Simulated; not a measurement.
# Formation energy of Tl_Mg in MgF₂

Tl on a Mg site (Tl_Mg) in MgF₂ (P4₂/mnm), in a supercell of 72 atoms, by PBEsol. Formation energies are given with chemical potentials of the pure elements. For Mg that is the Mg-rich limit. Other conditions shift all charge states alike, by an amount that depends on the compounds of Tl too. Each straight piece belongs to one charge state, whose charge is the slope; dots mark the transition levels.

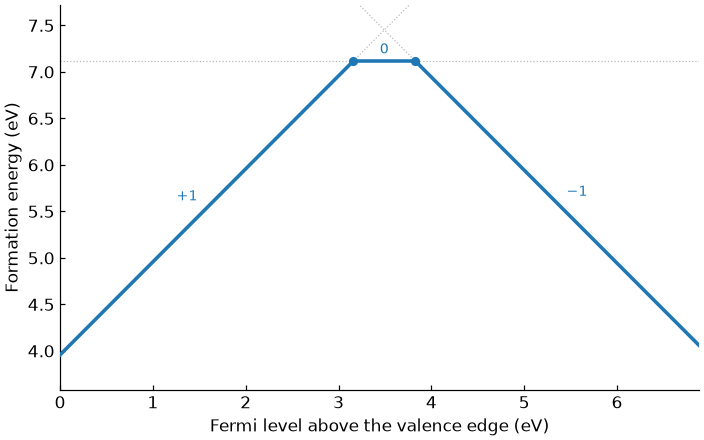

As the Fermi level rises through the gap, the lowest state goes +1 → 0 → −1. The transition levels are ε(+1/0) = 3.16 eV and ε(0/−1) = 3.83 eV above the valence edge.

Charge states from +1 to −1 were run. Charged states carry corrections for the periodic images and the potential's zero, of up to 0.66 eV. PBEsol gives a gap of 6.89 eV, probably less than the measured one, and it can misplace deep levels by an eV or more. The chemical potential of Tl is that of the pure element; where a compound with the host's elements holds it more firmly, the true limit is lower, which raises all these energies alike and leaves the levels alone.

Unless a measurement is named, the values are calculated.

Wall times in the study that this comes from, which may hold more runs than are used here, all on 4 threads of Arm Neoverse V1, shared host:

| run | level | formula | atoms | charge | k-mesh | cutoff | runs | wall time |
| --- | --- | --- | --- | --- | --- | --- | --- | --- |
| relaxation of atoms | PBEsol | Mg23TlF48 | 72 | -1 | 1×1×1 | 420 eV | 1 | 1.7 min |
| relaxation of atoms | PBEsol, spin-polarised | Mg23TlF48 | 72 | 0 | 1×1×1 | 420 eV | 1 | 2.3 min |
| relaxation of atoms | PBEsol | Mg23TlF48 | 72 | +1 | 1×1×1 | 420 eV | 1 | 71 s |
| relaxation of atoms | PBEsol, spin-polarised | Mg23TlF48 | 72 | +1 | 1×1×1 | 420 eV | 1 | 4.1 min |
| relaxation of atoms | PBEsol | MgF2 | 18 | 0 | 2×2×1 | 420 eV | 1 | 2.1 s |
| SCF and bands | PBEsol | MgF2 | 6 | 0 | 6×6×9 | 420 eV | 2 | 3 to 3.3 s each |
| SCF, from a saved state | PBEsol | Mg23TlF48 | 72 | -1 | 2×2×2 | 420 eV | 1 | 82 s |
| SCF, from a saved state | PBEsol, spin-polarised | Mg23TlF48 | 72 | 0 | 2×2×2 | 420 eV | 3 | 3.4 to 3.7 min each |
| SCF and fields at the nuclei, from a saved state | PBEsol, spin-polarised | Mg23TlF48 | 72 | 0 | 2×2×2 | 420 eV | 1 | 3.9 min |
| SCF, from a saved state | PBEsol | Mg23TlF48 | 72 | +1 | 2×2×2 | 420 eV | 1 | 86 s |
| SCF and fields at the nuclei, from a saved state | PBEsol, spin-polarised | Mg23TlF48 | 72 | +1 | 2×2×2 | 420 eV | 1 | 4.8 min |
| SCF | PBEsol | MgF2 | 18 | 0 | 4×4×2 | 420 eV | 1 | 1.6 s |
| place-levels (post-processing) | PBEsol | Mg23TlF48 | 72 | 0 | – | – | 1 | 0.56 s |

Each time is that of one step. Some steps read the files of earlier runs, which need not all be listed here.
